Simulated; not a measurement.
# How the atoms sit in Rb₂O₂

Rb₂O₂, orthorhombic, space group Immm (No. 71), a = 4.064 Å, b = 5.805 Å and c = 6.835 Å. Cell and atoms were relaxed with LDA.

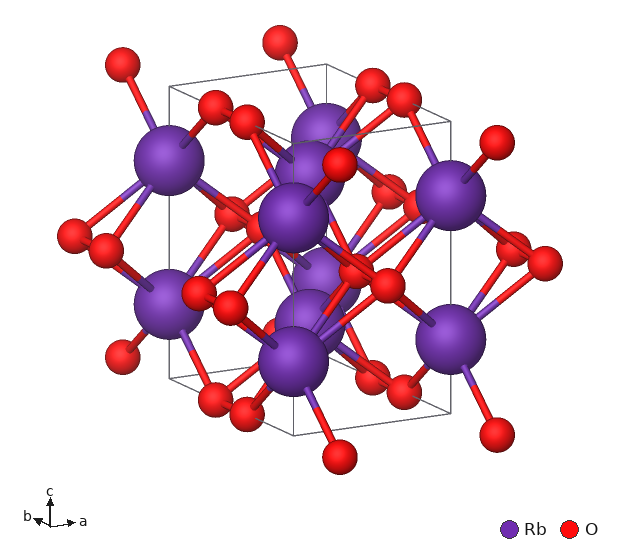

The frame is the conventional cell. Atoms beyond the cell are drawn where they complete the neighbours of those inside.

**How many O atoms surround each Rb, and how far away?** Six O, 2.74–2.78 Å away.

**And seen from O: to which atoms is it bound?** To one O and six Rb.

Run time: 35 s on 2 threads of Arm Neoverse V2, shared host (cell relaxation, LDA, RbO, 4 atoms, k-mesh 8×8×8, cutoff 420 eV).
